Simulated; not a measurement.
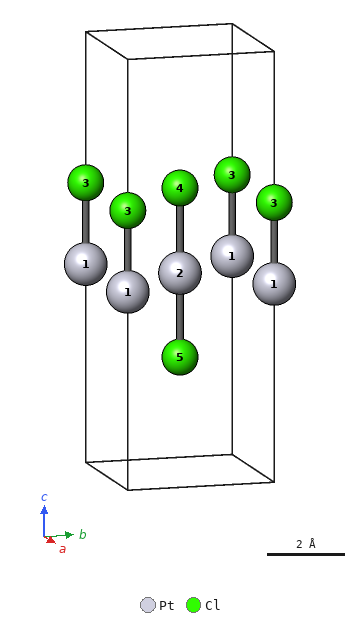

The input geometry (ball-and-stick view of the cell of the calculation, with the vacuum cut short, seen slightly off an axis; atoms are numbered from 1 in the order of the input). An atom can appear more than once, as a periodic image.

# Pt$_{2}$Cl$_{3}$: geometry relaxation (part 1 of 2)

The run: geometry relaxation of Pt$_{2}$Cl$_{3}$ (5 atoms in the cell). Method and program: DFT PBE, scalar-relativistic, plane waves, PAW, no spin polarisation.

The structure was made by a generator, so it may or may not be a known phase. Figures and captions count atoms from 1; the log counts them from 0 in places.

**Input**
```yaml
crystal:
  lattice:
    - [2.8298410297, -2.8298410297, 0.0]
    - [2.8298410297, 2.8298410297, 0.0]
    - [0.0, 0.0, 33.42111208]
  atoms:
    - { symbol: Pt, position: [0.0, 0.0, 0.2850206299] }
    - { symbol: Pt, position: [0.5, 0.5, 0.285814546] }
    - { symbol: Cl, position: [0.0, 0.0, 0.3500868218] }
    - { symbol: Cl, position: [0.5, 0.5, 0.3537973144] }
    - { symbol: Cl, position: [0.5, 0.5, 0.2185068229] }
  periodic: [true, true, false]
basis:
  ecutwfc: 420
kpoints:
  mp_grid: { grid: [10, 10, 1] }
hamiltonian:
  xc: pbe
scf:
  occupations: { method: gaussian, width: 0.1 }
output:
  forces: true
  stress: true
  eigenvalues: true
  write_density: true
  write_potential: true
  elf: true
  volumetric_format: npy
relax:
  adjacent_minimum: "off"
  f_tol: 0.01
  max_steps: 80
  cell: { stress_2d_tol: 0.02 }
```

Hardware: 1 thread of Intel Xeon @ 2.50GHz (Skylake/Cascade Lake), 189 GiB of memory available, shared host.

Command:
```bash
dft run input.yaml --threads 1 --pin off --max-ram 2560MiB --backend cpu --events-out ev --progress --plain --runs-dir out
```

**Output**
```
Engine: dft, x86_64-unknown-linux-gnu
Pseudopotentials: kind: paw
Pseudopotential: Pt, paw, valence charge 18, recommended cutoff 420 eV (normal), Pt.paw
Pseudopotential: Cl, paw, valence charge 7, recommended cutoff 420 eV (normal), Cl.paw
Functional definition: PBE
  parameter kappa = 0.804
  parameter beta = 0.06672455060314922
  exchange = pbe_x(kappa = kappa, mu = beta*pi^2/3)
  correlation = pbe_c(beta = beta)
Crystal: 5 atoms, lattice volume = 535.273 Å³
Basis set: ecut = 420 eV, 10503 PW (Γ), exchange–correlation on 54×54×450 points (8 copies of the dense FFT grid, shifted against one another)
Bands: 35, of which v1, the nominal top of the filled ones, is band 29 counted from 1 (28 counted from 0)
Symmetry: 8 space group operations
Space group: P4mm (ITA 99), of the structure as read, at distance tolerance 8.1e-5 Å
k-points: 21 of 100
Non-local potential: Pt, projectors of the file, l = 0: 3, l = 1: 2, l = 2: 2, l = 3: 1
Non-local potential: Cl, projectors of the file, l = 0: 2, l = 1: 2, l = 2: 2
PAW form: soft (Blöchl's): semilocal exchange-correlation on the pseudo side does not see the compensation charge
PAW one-centre angular grid: Pt, 590 points (default); XC on 64 Gauss nodes
PAW one-centre angular grid: Cl, 110 points (default); XC on 64 Gauss nodes
Initial density: superposition of atomic densities (neutral atoms: chi_scale 0, normalization atom), corrected by the library's trained network
Initial wavefunctions: pseudopotential atomic-orbital guess
Functional: x = pbe(κ = 0.804, μ = 0.2195149727645171), c = pbe(β = 0.06672455060314922)
SCF iter   1: F=—  HF=-28283.591047 eV  |F-HF|=—  |Δ(HF+E_count)|=         —  Δρ=4.67e-3  dr2=4.17e-1  ethr=1.77e-3  ⟨swp⟩=17.2  Hψ=5681  notcnv=0
preconditioner: auto → LDOS  [metal: Δε(μ)=0.018 eV  Ē_g=8.704 eV  σ=0.100 eV  W_gap=0.10  n_scr=62 (ndim 8)  ℏωp=10.3 eV  f_vac=0.771  D(μ)=3.34/eV (n_scr^D=10)  β→1.0]
SCF iter   2: F=—  HF=-28283.582307 eV  |F-HF|=—  |Δ(HF+E_count)|=   8.74e-3  Δρ=2.43e-3  dr2=1.02e-1  ethr=7.32e-4  ⟨swp⟩=3.2  Hψ=1255  notcnv=0  defer=27
SCF iter   3: F=—  HF=-28283.569067 eV  |F-HF|=—  |Δ(HF+E_count)|=   1.32e-2  Δρ=6.48e-4  dr2=8.69e-3  ethr=1.78e-4  ⟨swp⟩=2.9  Hψ=1203  notcnv=0  defer=27
SCF iter   4: F=—  HF=-28283.569131 eV  |F-HF|=—  |Δ(HF+E_count)|=   6.40e-5  Δρ=2.62e-4  dr2=1.43e-3  ethr=1.52e-5  ⟨swp⟩=2.6  Hψ=1157  notcnv=0  defer=27
SCF iter   5: F=—  HF=-28283.569190 eV  |F-HF|=—  |Δ(HF+E_count)|=   5.87e-5  Δρ=1.12e-4  dr2=1.42e-4  ethr=2.50e-6  ⟨swp⟩=3.2  Hψ=1357  notcnv=0  defer=27
SCF iter   6: F=—  HF=-28283.569177 eV  |F-HF|=—  |Δ(HF+E_count)|=   1.31e-5  Δρ=5.07e-5  dr2=2.37e-5  ethr=2.50e-7  ⟨swp⟩=3.2  Hψ=1452  notcnv=0  defer=27
SCF iter   7: F=—  HF=-28283.569306 eV  |F-HF|=—  |Δ(HF+E_count)|=   1.29e-4  Δρ=2.73e-5  dr2=7.14e-6  ethr=4.15e-8  ⟨swp⟩=2.7  Hψ=1406  notcnv=0  defer=27
SCF iter   8: F=—  HF=-28283.569305 eV  |F-HF|=—  |Δ(HF+E_count)|=   4.04e-7  Δρ=1.25e-5  dr2=1.45e-6  ethr=1.25e-8  ⟨swp⟩=3.0  Hψ=1354  notcnv=0  defer=27
SCF iter   9: F=—  HF=-28283.569305 eV  |F-HF|=—  |Δ(HF+E_count)|=   8.78e-8  Δρ=3.98e-6  dr2=1.49e-7  ethr=2.55e-9  ⟨swp⟩=3.0  Hψ=1423  notcnv=0  defer=27
iter 10 did not close the SCF: its close was put off until two iterations running show no level that it waits for move by more than its bar (scf_convergence_deferred on its scf_iter line)
SCF iter  10: F=-28283.569306 eV  HF=-28283.569305 eV  |F-HF|=1.08e-7  |Δ(HF+E_count)|=   2.00e-7  Δρ=1.28e-6  dr2=1.55e-8  ethr=1.75e-10  ⟨swp⟩=32.1  Hψ=8213  notcnv=0
iter 11 did not close the SCF: its close was put off until two iterations running show no level that it waits for move by more than its bar (scf_convergence_deferred on its scf_iter line)
SCF iter  11: F=-28283.569306 eV  HF=-28283.569306 eV  |F-HF|=2.70e-8  |Δ(HF+E_count)|=   9.06e-8  Δρ=5.58e-7  dr2=2.30e-9  ethr=2.71e-11  ⟨swp⟩=14.7  Hψ=6307  notcnv=0
SCF iter  12: F=-28283.569306 eV  HF=-28283.569306 eV  |F-HF|=4.77e-9  |Δ(HF+E_count)|=   2.37e-8  Δρ=1.31e-7  dr2=1.40e-10  ethr=4.04e-12  ⟨swp⟩=12.5  Hψ=5766  notcnv=0
the search or the solves at the SCF's close seem to have found levels that the self-consistency loop had missed (the run counts 1). By its estimate they hold under 1e-12 electrons; where the run keeps them, the occupations were computed again with them
SCF 1 converged in 12 iterations: F = -28283.569306 eV  dr2 = 1.40e-10
  greatest PAW one-centre occupation: 1.000 electrons in one spin orbital (limit 2), on the Pt atom at site 1 (counted from 0), in its partial waves of l = 0
relax step   1: F+E_penalty+E_count = -28283.56930558 eV  Δ(F+E_penalty+E_count) = +0.000e0 eV  max|allowed force component| = 4.105e-1 eV/Å  Δτ_max = 0.0000 Å  P = -0.623 N/m  Ω = 535.273 Å³  fix = [c, alpha, beta]  reactions: c -0.000 N/m  (12 SCF iters, dr2 threshold 1.00e-7 eV, accepted)
Crystal: 5 atoms, lattice volume = 528.308 Å³
Basis set: ecut = 420 eV, 10335 PW (Γ), exchange–correlation on 54×54×450 points (8 copies of the dense FFT grid, shifted against one another)
Initial density: handed on by an earlier stage of this run
Initial wavefunctions: those handed on with the density
iter 1 solved again at ethr=6.22e-5 eV; its pass at ethr=3.10e-3 eV (dr2=3.55e-2 eV) is discarded
SCF iter   1: F=—  HF=-28283.565949 eV  |F-HF|=—  |Δ(HF+E_count)|=         —  Δρ=5.32e-3  dr2=3.65e-2  ethr=6.22e-5  ⟨swp⟩=2.1  Hψ=4542  notcnv=0
preconditioner: auto → LDOS  [metal: Δε(μ)=0.041 eV  Ē_g=8.730 eV  σ=0.100 eV  W_gap=0.23  n_scr=64 (ndim 8)  ℏωp=10.3 eV  f_vac=0.773  D(μ)=4.09/eV (n_scr^D=12)  β→1.0]
SCF iter   2: F=—  HF=-28283.566761 eV  |F-HF|=—  |Δ(HF+E_count)|=   8.12e-4  Δρ=1.23e-3  dr2=1.02e-2  ethr=6.22e-5  ⟨swp⟩=2.4  Hψ=1416  notcnv=0
SCF iter   3: F=—  HF=-28283.564516 eV  |F-HF|=—  |Δ(HF+E_count)|=   2.25e-3  Δρ=5.60e-4  dr2=3.22e-3  ethr=1.80e-5  ⟨swp⟩=3.0  Hψ=1657  notcnv=0
SCF iter   4: F=—  HF=-28283.563734 eV  |F-HF|=—  |Δ(HF+E_count)|=   7.82e-4  Δρ=1.88e-4  dr2=2.46e-4  ethr=5.64e-6  ⟨swp⟩=2.4  Hψ=1215  notcnv=0
SCF iter   5: F=—  HF=-28283.563803 eV  |F-HF|=—  |Δ(HF+E_count)|=   6.89e-5  Δρ=6.47e-5  dr2=5.80e-5  ethr=4.31e-7  ⟨swp⟩=3.2  Hψ=1457  notcnv=0
SCF iter   6: F=—  HF=-28283.563804 eV  |F-HF|=—  |Δ(HF+E_count)|=   1.47e-6  Δρ=2.98e-5  dr2=1.19e-5  ethr=1.02e-7  ⟨swp⟩=3.0  Hψ=1444  notcnv=0
SCF iter   7: F=—  HF=-28283.563807 eV  |F-HF|=—  |Δ(HF+E_count)|=   2.04e-6  Δρ=1.73e-5  dr2=2.75e-6  ethr=2.08e-8  ⟨swp⟩=2.7  Hψ=1284  notcnv=0
SCF iter   8: F=—  HF=-28283.563806 eV  |F-HF|=—  |Δ(HF+E_count)|=   1.67e-7  Δρ=9.48e-6  dr2=8.53e-7  ethr=4.82e-9  ⟨swp⟩=2.9  Hψ=1351  notcnv=0  defer=1
iter 9 did not close the SCF: its close was put off until two iterations running show no level that it waits for move by more than its bar (scf_convergence_deferred on its scf_iter line)
SCF iter   9: F=-28283.563806 eV  HF=-28283.563806 eV  |F-HF|=4.68e-8  |Δ(HF+E_count)|=   3.88e-8  Δρ=3.61e-6  dr2=1.32e-7  ethr=8.77e-10  ⟨swp⟩=22.6  Hψ=8167  notcnv=0
iter 10 did not close the SCF: its close was put off until two iterations running show no level that it waits for move by more than its bar (scf_convergence_deferred on its scf_iter line)
SCF iter  10: F=-28283.563807 eV  HF=-28283.563806 eV  |F-HF|=2.32e-8  |Δ(HF+E_count)|=   1.01e-7  Δρ=1.24e-6  dr2=1.41e-8  ethr=2.31e-10  ⟨swp⟩=14.2  Hψ=7134  notcnv=0
SCF iter  11: F=-28283.563807 eV  HF=-28283.563807 eV  |F-HF|=1.07e-8  |Δ(HF+E_count)|=   2.05e-8  Δρ=3.21e-7  dr2=6.17e-10  ethr=2.47e-11  ⟨swp⟩=11.5  Hψ=6211  notcnv=0
SCF 2 converged in 11 iterations: F = -28283.563807 eV  dr2 = 6.17e-10
relax step   2: F+E_penalty+E_count = -28283.56380653 eV  Δ(F+E_penalty+E_count) = +5.499e-3 eV  max|allowed force component| = 2.909e-1 eV/Å  Δτ_max = 0.0746 Å  P = -0.207 N/m  Ω = 528.308 Å³  energy of the carried Pulay correction = +1.800e-4 eV  fix = [c, alpha, beta]  (11 SCF iters, dr2 threshold 5.00e-7 eV, rejected (line search))
Crystal: 5 atoms, lattice volume = 527.467 Å³
Basis set: ecut = 420 eV, 10319 PW (Γ), exchange–correlation on 54×54×450 points (8 copies of the dense FFT grid, shifted against one another)
iter 1 solved again at ethr=3.50e-5 eV; its pass at ethr=3.10e-3 eV (dr2=1.99e-2 eV) is discarded
SCF iter   1: F=—  HF=-28283.580737 eV  |F-HF|=—  |Δ(HF+E_count)|=         —  Δρ=3.69e-3  dr2=1.97e-2  ethr=3.50e-5  ⟨swp⟩=2.8  Hψ=4122  notcnv=0
preconditioner: auto → LDOS  [metal: Δε(μ)=0.028 eV  Ē_g=8.730 eV  σ=0.100 eV  W_gap=0.16  n_scr=64 (ndim 8)  ℏωp=10.4 eV  f_vac=0.772  D(μ)=3.86/eV (n_scr^D=12)  β→1.0]
SCF iter   2: F=—  HF=-28283.580909 eV  |F-HF|=—  |Δ(HF+E_count)|=   1.72e-4  Δρ=8.89e-4  dr2=5.61e-3  ethr=3.46e-5  ⟨swp⟩=2.5  Hψ=1444  notcnv=0  defer=1
SCF iter   3: F=—  HF=-28283.579594 eV  |F-HF|=—  |Δ(HF+E_count)|=   1.32e-3  Δρ=3.67e-4  dr2=1.16e-3  ethr=9.84e-6  ⟨swp⟩=3.1  Hψ=1594  notcnv=0  defer=2
SCF iter   4: F=—  HF=-28283.579286 eV  |F-HF|=—  |Δ(HF+E_count)|=   3.07e-4  Δρ=1.06e-4  dr2=6.09e-5  ethr=2.03e-6  ⟨swp⟩=2.9  Hψ=1348  notcnv=0  defer=2
SCF iter   5: F=—  HF=-28283.579248 eV  |F-HF|=—  |Δ(HF+E_count)|=   3.84e-5  Δρ=2.83e-5  dr2=5.78e-6  ethr=1.07e-7  ⟨swp⟩=3.2  Hψ=1532  notcnv=0  defer=2
SCF iter   6: F=—  HF=-28283.579251 eV  |F-HF|=—  |Δ(HF+E_count)|=   2.71e-6  Δρ=1.11e-5  dr2=1.27e-6  ethr=1.01e-8  ⟨swp⟩=3.0  Hψ=1564  notcnv=0  defer=2
SCF iter   7: F=—  HF=-28283.579408 eV  |F-HF|=—  |Δ(HF+E_count)|=   1.57e-4  Δρ=5.39e-6  dr2=1.97e-7  ethr=2.22e-9  ⟨swp⟩=2.9  Hψ=1364  notcnv=0  defer=2
SCF iter   8: F=—  HF=-28283.579409 eV  |F-HF|=—  |Δ(HF+E_count)|=   5.24e-7  Δρ=2.05e-6  dr2=3.17e-8  ethr=3.46e-10  ⟨swp⟩=3.0  Hψ=1451  notcnv=0  defer=2
SCF iter   9: F=—  HF=-28283.579409 eV  |F-HF|=—  |Δ(HF+E_count)|=   1.39e-7  Δρ=8.96e-7  dr2=7.76e-9  ethr=5.57e-11  ⟨swp⟩=3.3  Hψ=1405  notcnv=0  defer=2
SCF iter  10: F=—  HF=-28283.579409 eV  |F-HF|=—  |Δ(HF+E_count)|=   1.18e-8  Δρ=5.05e-7  dr2=2.47e-9  ethr=1.36e-11  ⟨swp⟩=3.1  Hψ=1420  notcnv=0  defer=2
SCF iter  11: F=—  HF=-28283.579409 eV  |F-HF|=—  |Δ(HF+E_count)|=   3.23e-9  Δρ=1.84e-7  dr2=3.19e-10  ethr=4.34e-12  ⟨swp⟩=2.5  Hψ=1163  notcnv=0  defer=2
SCF iter  12: F=—  HF=-28283.579409 eV  |F-HF|=—  |Δ(HF+E_count)|=   2.18e-9  Δρ=4.76e-8  dr2=1.87e-11  ethr=1.00e-12  ⟨swp⟩=2.1  Hψ=1132  notcnv=0  defer=2
iter 13 did not close the SCF: its close was put off until two iterations running show no level that it waits for move by more than its bar (scf_convergence_deferred on its scf_iter line)
SCF iter  13: F=-28283.579409 eV  HF=-28283.579409 eV  |F-HF|=2.18e-11  |Δ(HF+E_count)|=  6.77e-10  Δρ=1.60e-8  dr2=1.71e-12  ethr=1.00e-12  ⟨swp⟩=14.6  Hψ=5275  notcnv=0
iter 14 did not close the SCF: its close was put off until two iterations running show no level that it waits for move by more than its bar (scf_convergence_deferred on its scf_iter line)
SCF iter  14: F=-28283.579409 eV  HF=-28283.579409 eV  |F-HF|=4.37e-11  |Δ(HF+E_count)|=  2.91e-11  Δρ=4.51e-9  dr2=2.53e-13  ethr=1.00e-12  ⟨swp⟩=6.3  Hψ=3937  notcnv=0
SCF iter  15: F=-28283.579409 eV  HF=-28283.579409 eV  |F-HF|=1.38e-10  |Δ(HF+E_count)|=  2.18e-11  Δρ=1.88e-9  dr2=4.30e-14  ethr=1.00e-12  ⟨swp⟩=5.2  Hψ=3487  notcnv=0
SCF 3 converged in 15 iterations: F = -28283.579409 eV  dr2 = 4.30e-14
relax step   3: F+E_penalty+E_count = -28283.57940876 eV  Δ(F+E_penalty+E_count) = -1.010e-2 eV  max|allowed force component| = 9.925e-2 eV/Å  Δτ_max = 0.0263 Å  P = -0.024 N/m  Ω = 527.467 Å³  energy of the carried Pulay correction = +2.019e-4 eV  fix = [c, alpha, beta]  reactions: c -0.000 N/m  (15 SCF iters, accepted)
Crystal: 5 atoms, lattice volume = 527.482 Å³
iter 1 solved again at ethr=1.66e-6 eV; its pass at ethr=3.10e-3 eV (dr2=9.44e-4 eV) is discarded
SCF iter   1: F=—  HF=-28283.579927 eV  |F-HF|=—  |Δ(HF+E_count)|=         —  Δρ=5.77e-4  dr2=1.00e-3  ethr=1.66e-6  ⟨swp⟩=3.2  Hψ=3904  notcnv=0
preconditioner: auto → LDOS  [metal: Δε(μ)=0.029 eV  Ē_g=8.724 eV  σ=0.100 eV  W_gap=0.16  n_scr=64 (ndim 8)  ℏωp=10.4 eV  f_vac=0.771  D(μ)=4.07/eV (n_scr^D=12)  β→1.0]
SCF iter   2: F=—  HF=-28283.579849 eV  |F-HF|=—  |Δ(HF+E_count)|=   7.77e-5  Δρ=1.91e-4  dr2=3.14e-4  ethr=1.66e-6  ⟨swp⟩=2.2  Hψ=1150  notcnv=0
SCF iter   3: F=—  HF=-28283.579925 eV  |F-HF|=—  |Δ(HF+E_count)|=   7.56e-5  Δρ=9.11e-5  dr2=6.79e-5  ethr=5.51e-7  ⟨swp⟩=3.0  Hψ=1572  notcnv=0
SCF iter   4: F=—  HF=-28283.579917 eV  |F-HF|=—  |Δ(HF+E_count)|=   7.97e-6  Δρ=3.94e-5  dr2=1.41e-5  ethr=1.19e-7  ⟨swp⟩=2.7  Hψ=1219  notcnv=0
SCF iter   5: F=—  HF=-28283.579917 eV  |F-HF|=—  |Δ(HF+E_count)|=   2.40e-7  Δρ=1.81e-5  dr2=3.55e-6  ethr=2.48e-8  ⟨swp⟩=2.9  Hψ=1359  notcnv=0
SCF iter   6: F=—  HF=-28283.579916 eV  |F-HF|=—  |Δ(HF+E_count)|=   4.72e-7  Δρ=8.58e-6  dr2=6.82e-7  ethr=6.23e-9  ⟨swp⟩=2.9  Hψ=1225  notcnv=0
SCF iter   7: F=-28283.579917 eV  HF=-28283.579916 eV  |F-HF|=2.27e-7  |Δ(HF+E_count)|=   6.78e-8  Δρ=4.15e-6  dr2=1.46e-7  ethr=8.77e-10  ⟨swp⟩=20.6  Hψ=7924  notcnv=0
SCF 4 converged in 7 iterations: F = -28283.579917 eV  dr2 = 1.46e-7
relax step   4: F+E_penalty+E_count = -28283.57991660 eV  Δ(F+E_penalty+E_count) = -5.078e-4 eV  max|allowed force component| = 1.493e-2 eV/Å  Δτ_max = 0.0133 Å  P = -0.019 N/m  Ω = 527.482 Å³  energy of the carried Pulay correction = +2.015e-4 eV  fix = [c, alpha, beta]  reactions: c -0.000 N/m  (7 SCF iters, dr2 threshold 5.00e-7 eV, accepted)
Crystal: 5 atoms, lattice volume = 527.287 Å³
iter 1 solved again at ethr=4.62e-8 eV; its pass at ethr=3.10e-3 eV (dr2=2.63e-5 eV) is discarded
SCF iter   1: F=—  HF=-28283.579819 eV  |F-HF|=—  |Δ(HF+E_count)|=         —  Δρ=8.07e-5  dr2=2.83e-5  ethr=4.62e-8  ⟨swp⟩=3.1  Hψ=3913  notcnv=0
preconditioner: auto → LDOS  [metal: Δε(μ)=0.032 eV  Ē_g=8.726 eV  σ=0.100 eV  W_gap=0.18  n_scr=64 (ndim 8)  ℏωp=10.4 eV  f_vac=0.772  D(μ)=3.99/eV (n_scr^D=12)  β→1.0]
SCF iter   2: F=—  HF=-28283.579799 eV  |F-HF|=—  |Δ(HF+E_count)|=   1.98e-5  Δρ=3.19e-5  dr2=8.31e-6  ethr=4.62e-8  ⟨swp⟩=2.1  Hψ=1115  notcnv=0
SCF iter   3: F=—  HF=-28283.579946 eV  |F-HF|=—  |Δ(HF+E_count)|=   1.47e-4  Δρ=1.57e-5  dr2=2.06e-6  ethr=1.46e-8  ⟨swp⟩=3.0  Hψ=1515  notcnv=0
SCF iter   4: F=—  HF=-28283.579946 eV  |F-HF|=—  |Δ(HF+E_count)|=   3.55e-7  Δρ=7.71e-6  dr2=5.15e-7  ethr=3.62e-9  ⟨swp⟩=2.7  Hψ=1242  notcnv=0
SCF iter   5: F=—  HF=-28283.579946 eV  |F-HF|=—  |Δ(HF+E_count)|=   1.21e-7  Δρ=3.19e-6  dr2=1.12e-7  ethr=9.04e-10  ⟨swp⟩=2.8  Hψ=1312  notcnv=0
SCF iter   6: F=—  HF=-28283.579946 eV  |F-HF|=—  |Δ(HF+E_count)|=   2.49e-8  Δρ=1.58e-6  dr2=2.35e-8  ethr=1.96e-10  ⟨swp⟩=3.0  Hψ=1300  notcnv=0
SCF iter   7: F=-28283.579947 eV  HF=-28283.579946 eV  |F-HF|=2.74e-8  |Δ(HF+E_count)|=   1.41e-8  Δρ=7.99e-7  dr2=6.27e-9  ethr=2.44e-11  ⟨swp⟩=17.8  Hψ=7022  notcnv=0
SCF 5 converged in 7 iterations: F = -28283.579947 eV  dr2 = 6.27e-9
relax step   5: F+E_penalty+E_count = -28283.57994651 eV  Δ(F+E_penalty+E_count) = -2.991e-5 eV  max|allowed force component| = 2.660e-3 eV/Å  Δτ_max = 0.0018 Å  P = -0.005 N/m  Ω = 527.287 Å³  energy of the carried Pulay correction = +2.066e-4 eV  fix = [c, alpha, beta]  reactions: c -0.000 N/m  (7 SCF iters, dr2 threshold 1.39e-8 eV, accepted)
Initial wavefunctions: pseudopotential atomic-orbital guess (no wavefunctions were taken with the density)
iter 1 solved again at ethr=3.20e-6 eV; its pass at ethr=3.10e-3 eV (dr2=1.82e-3 eV) is discarded
```

Time and hardware: the PBE cell relaxation behind this (5 atoms in its input) took 9.9 min (wall time) on one thread of Intel Xeon at 2.5 GHz (Skylake/Cascade Lake). The machine was shared, and the program was a development build.
